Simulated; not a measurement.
# CdS (F-43m):F_i (void), thermodynamic levels from a 54-atom cell

Charge states of F_i (void) in CdS (F-43m), set against the band edges. Model: a cell of 54 host atoms with 1 F put in.

Calculated with an electronic-structure code; place-levels on r2SCAN runs: charge-transition levels and formation energies with image-charge correction and potential alignment at the atomic sites; PAW set soft_1.

## (1) Starting point

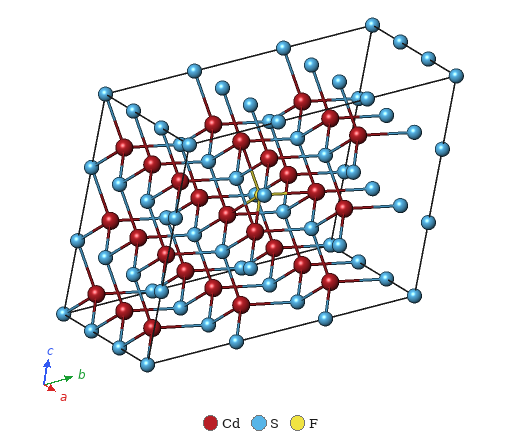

The starting structure, seen slightly off an axis (cadmium red, sulfur blue, fluorine yellow). Bonds to atoms that aren't drawn are left out. F lies hidden behind other atoms in this view. Some periodic images of atoms are drawn too.

The cell holds 55 atoms: 27 Cd, 27 S and 1 F. Its edges and angles: a = 12.471 Å, b = 12.471 Å, c = 12.471 Å, α = 60.0°, β = 60.0°, γ = 60.0°. It derives from CdS (space group F-43m). Nearest the centre at fractional (0.083, 0.750, 0.750): F55 at 0.00 Å, Cd17 at 2.55 Å, Cd13 at 2.55 Å, Cd5 at 2.55 Å, Cd35 at 2.55 Å, S52 at 2.94 Å, S48 at 2.94 Å, S54 at 2.94 Å.

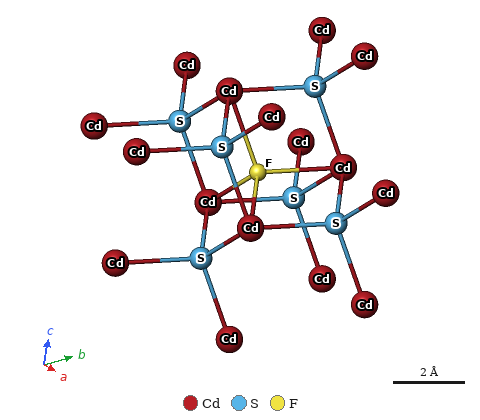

The atoms within 5 Å of the centre.

Coordinates:

```xyz
55
Lattice="0.0000 8.8180 8.8180 8.8180 0.0000 8.8180 8.8180 8.8180 0.0000" Properties=species:S:1:pos:R:3 pbc="T T T"
Cd    0.0000    0.0000    0.0000
S     4.4090    4.4090    4.4090
Cd    2.9393    2.9393    0.0000
S     7.3484    7.3484    4.4090
Cd    5.8787    5.8787    0.0000
S    10.2877   10.2877    4.4090
Cd    2.9393    0.0000    2.9393
S     7.3484    4.4090    7.3484
Cd    5.8787    2.9393    2.9393
S    10.2877    7.3484    7.3484
Cd    8.8180    5.8787    2.9393
S    13.2270   10.2877    7.3484
Cd    5.8787    0.0000    5.8787
S    10.2877    4.4090   10.2877
Cd    8.8180    2.9393    5.8787
S    13.2270    7.3484   10.2877
Cd   11.7574    5.8787    5.8787
S    16.1664   10.2877   10.2877
Cd    0.0000    2.9393    2.9393
S     4.4090    7.3484    7.3484
Cd    2.9393    5.8787    2.9393
S     7.3484   10.2877    7.3484
Cd    5.8787    8.8180    2.9393
S    10.2877   13.2270    7.3484
Cd    2.9393    2.9393    5.8787
S     7.3484    7.3484   10.2877
Cd    5.8787    5.8787    5.8787
S    10.2877   10.2877   10.2877
Cd    8.8180    8.8180    5.8787
S    13.2270   13.2270   10.2877
Cd    5.8787    2.9393    8.8180
S    10.2877    7.3484   13.2270
Cd    8.8180    5.8787    8.8180
S    13.2270   10.2877   13.2270
Cd   11.7574    8.8180    8.8180
S    16.1664   13.2270   13.2270
Cd    0.0000    5.8787    5.8787
S     4.4090   10.2877   10.2877
Cd    2.9393    8.8180    5.8787
S     7.3484   13.2270   10.2877
Cd    5.8787   11.7574    5.8787
S    10.2877   16.1664   10.2877
Cd    2.9393    5.8787    8.8180
S     7.3484   10.2877   13.2270
Cd    5.8787    8.8180    8.8180
S    10.2877   13.2270   13.2270
Cd    8.8180   11.7574    8.8180
S    13.2270   16.1664   13.2270
Cd    5.8787    5.8787   11.7574
S    10.2877   10.2877   16.1664
Cd    8.8180    8.8180   11.7574
S    13.2270   13.2270   16.1664
Cd   11.7574   11.7574   11.7574
S    16.1664   16.1664   16.1664
F    13.2270    7.3484    7.3484
```

Known beforehand: the electronic dielectric constant, 6.49, and the static one, 10.34, computed on the host (DFPT, PBEsol, on the r2SCAN cell), and a cell off the functional's own equilibrium shifts the ionic part.

The cell's shortest repeat is 12.5 Å.

## (2) What was run first

A transition level is the Fermi level at which two charge states cost the same, so each charge needs its own total energy, at its own relaxed structure.

Each atom starts 0.05 Å or so off its site in a random direction: a symmetric start keeps its symmetry, and would miss off-centre moves and Jahn–Teller distortions. Forces are taken at one point at (¼, ¼, ¼). The cell holds 1 electron more than the neutral one, with a uniform background that keeps it neutral on the whole.

The sampling was tested on the host first: at the k-points planned (1x1x1 shifted 0.25 0.25 0.25) its energy lies 0.033 eV an atom from the dense-mesh value, so the final energies take a denser sampling.

One state's input; the others differ in charge, spin, start and seed, and in occupations where the table says so.

File qm1.relax/input.yaml:

```yaml
crystal:
  lattice:
    - [0.0, 2.93934313, 2.93934313]
    - [2.93934313, 0.0, 2.93934313]
    - [2.93934313, 2.93934313, 0.0]
  atoms:
    - { symbol: Cd, position: [0.0, 0.0, 0.0] }
    - { symbol: S, position: [0.75, 0.75, 0.75] }
  supercell: [3, 3, 3]
  defects: [{ interstitial: { symbol: F, position: [0.083333, 0.75, 0.75] } }]
total_charge: -1
basis:
  ecutwfc: 500
  xc_grid: 2
hamiltonian:
  xc: r2scan
  pseudopotentials: { kind: paw, paw: { folder: soft_1 } }
kpoints:
  mp_grid: { grid: [1, 1, 1], shift: [0.25, 0.25, 0.25] }
scf:
  occupations: { method: fixed }
  max_iter: 100
output:
  forces: true
  charged_corrections: { epsilon: 6.49, static_epsilon: 10.34 }
relax:
  f_tol: 0.02
  max_steps: 80
  random_displacement: { amplitude: 0.05, seed: 6582 }
checkpoint:
  write: "../qm1.relax.run"
  compress: false
  write_wavefunctions: true
  write_every: 100000
```

Launch:

```console
$ dft run input.yaml --threads 4 --pin off --max-ram 15073MiB --backend cpu --events-out ev --progress --plain --runs-dir out
```

The relaxed structure is kept and the sampling changed to a 2×2×2 shifted mesh.

The run of this state that the levels use, under r2SCAN:

File qm1.point/input.yaml:

```yaml
crystal:
  checkpoint: "../qm1.relax.run"
  host: checkpoint
total_charge: -1
basis:
  ecutwfc: 500
  xc_grid: 2
hamiltonian:
  xc: r2scan
  pseudopotentials: { kind: paw, paw: { folder: soft_1 } }
kpoints:
  mp_grid: { grid: [2, 2, 2], shift: [0.5, 0.5, 0.5] }
scf:
  occupations: { method: fermi_dirac, width: 0.01 }
  max_iter: 100
output:
  forces: true
  eigenvalues: true
  charged_corrections:
    epsilon: 6.49
    static_epsilon: 10.34
    defect_position: [0.083333, 0.75, 0.75]
  eigenstates: { localisation: true }
  populations: true
  band_densities: [{ bands: [v1, v1] }, { bands: [c1, c1] }]
  write_density: true
  write_potential: true
  volumetric_format: npy
  elf: true
checkpoint:
  read: "../qm1.relax.run"
  write: "../qm1.point.run"
  compress: false
  write_wavefunctions: false
  write_every: 100000
```

Relaxations under r2SCAN at one point at (¼, ¼, ¼); times on 4 threads of Arm Neoverse V1, shared host:

| charge | moment (μB) | occupations | outcome | steps | largest displacement against the far atoms (Å) | time |
| --- | --- | --- | --- | --- | --- | --- |
| −1 | 0 | fixed | converged | 5 | 0.19 | 5.2 min |
| 0 | 1 | fixed | not converged | 3 | - | 31 min |
| 0 | 1 | fermi-dirac | converged | 5 | 0.18 | 19 min |

Single points under r2SCAN at a 2×2×2 shifted mesh; times on 4 threads of Arm Neoverse V1, shared host:

| charge | moment (μB) | occupations | outcome | time |
| --- | --- | --- | --- | --- |
| −1 | 0 | fermi-dirac | converged | 5.7 min |
| 0 | 1 | fermi-dirac | converged | 14 min |

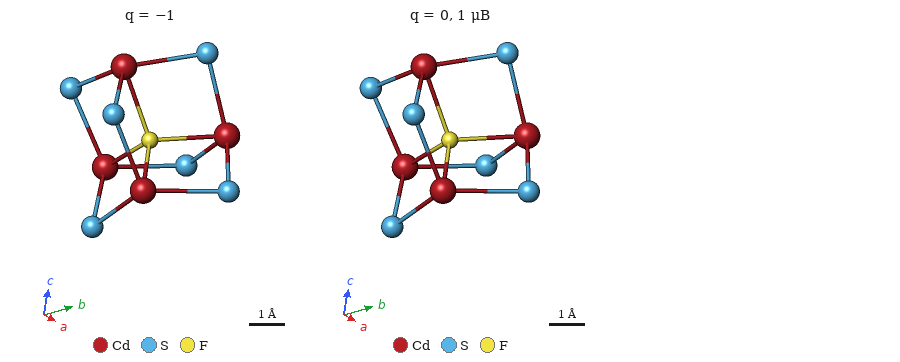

The structures near the centre after relaxation with r2SCAN, by charge.

Distances (Å) from F55 to the nearest atoms after relaxation with r2SCAN:

| charge | moment (μB) | 1. | 2. | 3. | 4. | 5. | 6. |
| --- | --- | --- | --- | --- | --- | --- | --- |
| −1 | 0 | Cd 2.35 | Cd 2.37 | Cd 2.37 | Cd 2.37 | S 3.05 | S 3.05 |
| 0 | 1 | Cd 2.36 | Cd 2.37 | Cd 2.37 | Cd 2.37 | S 3.05 | S 3.05 |

## (3) place-levels, r2SCAN

A charged cell interacts with its images and the background, and its potential has another zero than the host's. place-levels removes the first by a point-charge model, screened by the static dielectric constant since the ions have relaxed around the charge, and the second by comparing potentials at atoms far from the defect.

The host is a run of the defect-free crystal in the same cutoffs, grids and k-points, so that basis and sampling errors cancel in part in the differences. The host is run in a cell of 2 atoms on a matching mesh. Its band edges are searched through the zone by a band path, so the gap is smaller than, or equal to, that on the mesh. Chemical potentials are energies per atom of F (F2 molecule), run with the same functional and cutoff.

File levels.point.yaml:

```yaml
host:
  run: host.point.run
states: [qm1.point.run, q0_M1.point.run]
geometry_from:
  qm1.point.run: qm1.relax.run
  q0_M1.point.run: q0_M1.relax_smeared.run
  host.point.run: host.relax.run
chemical_potentials:
  F:
    energy: -806.862156
    dataset: "<sha256 of the dataset>"
epsilon: 6.49
static_epsilon: 10.34
vertical:
  - { from: qm1.point.run, to: qm1.point_neutral.run }
```

Launch:

```console
$ dft place-levels levels.point.yaml -- --threads 4 --pin off --max-ram 15073MiB
```

Numbers of over 12 decimals in the logs are rounded to 6 here.

Log:

```text
[... repeated set-up lines and file paths are left out, and long positions are rounded to six places ...]
(0/-1) 0.067 eV above the valence edge, 1.470 eV under the conduction edge
formation energy of charge 0: -1.377 eV with the Fermi level at the valence edge
formation energy of charge -1: -1.310 eV with the Fermi level at the valence edge
vertical -1 to 0: no energy, since no alignment is typed
  the change from vertical[0].from (qm1.point.run) to vertical[0].to (qm1.point_neutral.run): by its potential at epsilon 6.49 it stands at 0.972 0.637 0.636, with an rms radius of about 6.3 Å (3.7 3.7 3.7 Å across the planes of the cell's vectors); [...]
  edges by r2scan, gap 1.537 eV; the host is sampled to repeats of 24.94 Å
  the defect's cells are sampled to repeats of 24.94 Å, like sampling
  charge 0: +0.000 eV for its dipole among its images, +0.000 omitted
  states[1] (q0_M1.point.run): levels filled in part (TS 0.005 eV): its energy is of no whole electron's
  charge -1: -248544.9425 eV with its correction of +0.122 eV, at epsilon 10.34, aligned at sites: +0.0589 eV, mean over 24 atomic sites at or beyond 6.24 Å from the defect at [0.0833, 0.7500, 0.7500], with +0.000000 for the charge's moments and without [...]
  of states[1] (q0_M1.point.run): its moments are held at its close (magnetization.spin_locking), by a field of 0.044 eV a Bohr magneton, and its energy and levels are of the state that this holds: a run that lets them go can end lower; [...]
  of states[0] (qm1.point.run): it parts from the run at its places by a charge that spreads by about 3.7 Å along one vector (1.8 Å or more is wide), by its potential at epsilon 6.49, taken for that of held ions (one typed too small widens it), where the cell [...]
  of vertical[0].from (qm1.point.run): it parts from the run at its places by a charge that spreads by about 3.7 Å along one vector (1.8 Å or more is wide), by its potential at epsilon 6.49, taken for that of held ions (one typed too small widens it), where [...]
  vertical[0].to (qm1.point_neutral.run): levels filled in part (TS 0.005 eV): its energy is of no whole electron's
  of vertical[0].to (qm1.point_neutral.run): its moments are held at its close (magnetization.spin_locking), by a field of 0.045 eV a Bohr magneton, and its energy and levels are of the state that this holds: a run that lets them go can end lower; [...]
```

Elapsed: 0.23 s, on 4 threads of Arm Neoverse V1, shared host.

Levels between the charges placed, in eV above the valence top:

|  | gap (eV) | (0/−1) |
| --- | --- | --- |
| r2SCAN | 1.54 | 0.07 |

Corrections by state:

| charge | moment (μB) | image terms and alignment (eV) | band filling (eV) | ε used | over the lowest of its charge, as the program ranks them, band filling apart (eV) |
| --- | --- | --- | --- | --- | --- |
| 0 | 1.0 | 0.000 | - | - | 0.000 |
| −1 | 0.0 | 0.122 | - | 10.34 | 0.000 |

The charged structures listed were also run neutral, and place-levels reads from each pair, by the potential or the spins, how wide the charge is by which they differ; that can be the carrier of either run.

| charge | rms radius (Å) | spread where it is widest against the cell (Å) | wide from (Å) | reading |
| --- | --- | --- | --- | --- |
| −1 | 6.3 | 3.66 | 1.76 | wide |

The neutral runs of these pairs need not share the spin of the lowest neutral state, and very wide values only mean spread over the cell.

From the program's caveats on the states, each cut to its opening words:

- charge 0 (1 μB): its moments are held at its close (magnetization.spin_locking), by a field of 0.044 eV a Bohr magneton, and its energy and levels are of the state that this [...]
- charge 0 (1 μB): flagged: stability check not made
- charge −1: it parts from the run at its places by a charge that spreads by about 3.7 Å along one vector (1.8 Å or more is wide), by its potential at epsilon 6.49, taken [...]
- charge −1: its alignment with the host at atomic sites is doubtful: the mean over the far sites moves by +0.0509 eV from their farther parts to their nearer, more than [...]

The host's formation energy from the elements is -0.806 eV per atom; it sets how far the chemical potentials can move.

Limit set by the element alone; other compounds of these elements are not counted. Chemical potentials from the elements' reference states: Cd 0.00 eV, S -1.61 eV, F 0.00 eV. Formation energy by charge state (Cd-rich; gap 1.54 eV):

| charge | at valence top (eV) | at conduction bottom (eV) | correction included (eV) |
| --- | --- | --- | --- |
| 0 | -1.38 | -1.38 | 0.00 |
| −1 | -1.31 | -2.85 | 0.12 |

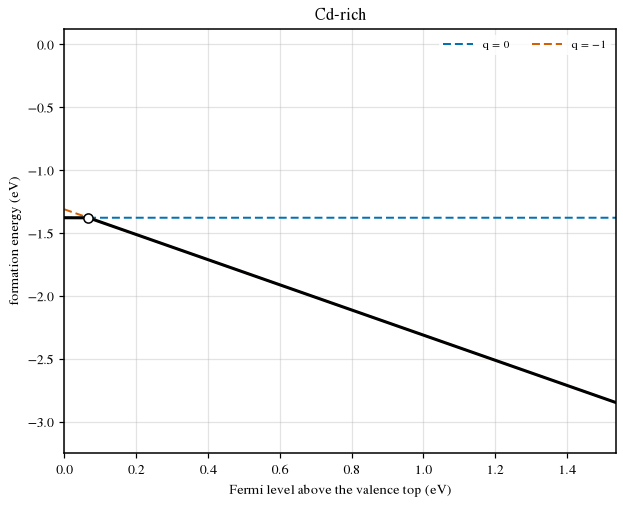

Formation energy against Fermi level; the thick line follows the lowest charge state and circles mark the transition levels.

Limit set by the element alone; other compounds of these elements are not counted. Chemical potentials from the elements' reference states: S 0.00 eV, Cd -1.61 eV, F 0.00 eV. Formation energies (S-rich), with the Fermi level at the valence top and at the conduction bottom (gap 1.54 eV):

| charge | at valence top (eV) | at conduction bottom (eV) | correction included (eV) |
| --- | --- | --- | --- |
| 0 | -1.38 | -1.38 | 0.00 |
| −1 | -1.31 | -2.85 | 0.12 |

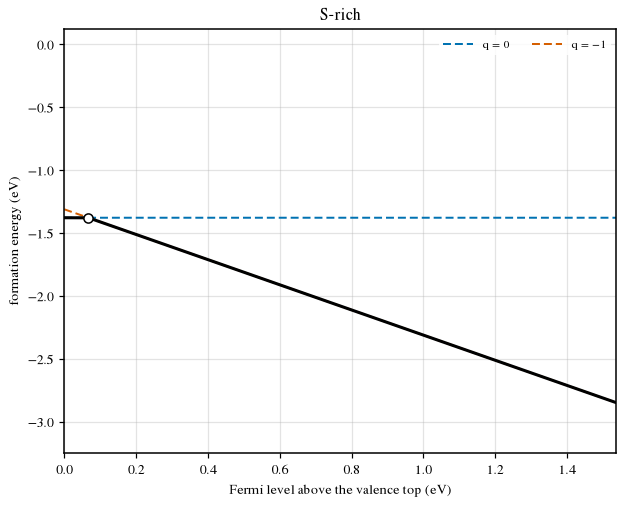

Formation energy against Fermi level; the thick line follows the lowest charge state and circles mark the transition levels.

Charge transition levels, in eV, zero at the valence-band top of the host:

|  | conduction bottom | valence top |
| --- | --- | --- |
| F_i (void) | 1.54 | 0.00 |

|  | level | energy (eV) |
| --- | --- | --- |
| F_i (void) | (0/−1) | 0.07 |

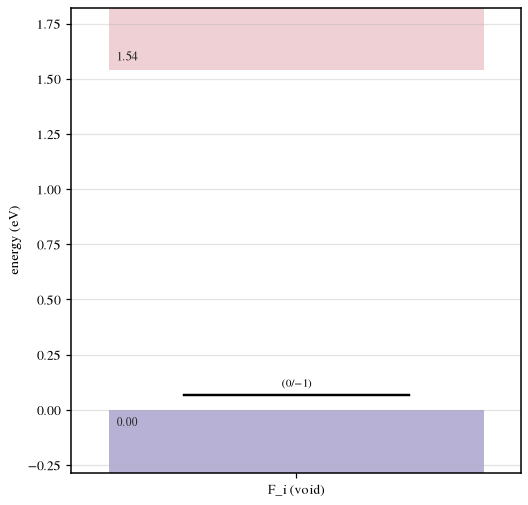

Charge transition levels. Shaded: valence and conduction bands.

## (4) What came out

```
gap of the host                                                          : 1.54 eV (r2SCAN)
level (0/minus 1)                                                        : 0.07 eV above the valence top
lowest of the charges placed, just above the valence top (0.02 eV)       : 0
lowest of the charges placed, just below the conduction bottom (0.02 eV) : −1
lowest formation energy at mid-gap of the charges run, Cd-rich           : -2.08 eV
lowest formation energy at mid-gap of the charges run, S-rich            : -2.08 eV
```

**Reading.** Of the charges placed (−1 and 0), the lowest changes at 0.07 eV (0/−1) above the valence top, in a gap of 1.54 eV. (0/−1) lies nearer to a band edge than the share of the finite-size correction in it (0.12 eV), and that correction holds for a localised charge alone. (0/−1) lies 0.07 eV from a band edge, less than the doubt on such levels. Charges above 0 and below −1 were not placed, so these runs say nothing of levels that involve them. States placed: 0 at 1 μB; −1 at 0 μB. Other spin states or structures, where not listed, weren't placed. F is taken at its element; compounds, which aren't counted here, bound the chemical potentials and would shift these formation energies. The lowest formation energy (Cd-rich and S-rich) is negative across the gap, so the defect would form by itself: these chemical potentials lie beyond what competing compounds allow, or the host is unstable against it. The program doubts the alignment of potentials for at least one state, a sign that the cell is small. Keep in mind: r2SCAN makes the gap too small and tends to spread out bound carriers; where a gas molecule sets a chemical potential or the host's formation energy, its binding is uncorrected; spin–orbit coupling, which can matter with heavy atoms, is left out.

[Logs are printed without paths, hosts, clocks, repeated set-up lines and the standing remarks that a program may print on its own settings, such as how far it seeks lower states.]

[Hosts, paths, dates, database ids (printed as entryN), source tags and the programs' standing remarks are cut or masked in the printed files.]

[Where a table of states has a column of steps, it counts the stored structures, which are thinned; the runs took as many ionic steps or more.]

[A defect's name tells the site on which it was built; relaxed atoms can leave that site.]

[For some hosts the program warned that the k-mesh of the response run may be too coarse for force constants and the static dielectric constant; such warnings are not shown here.]
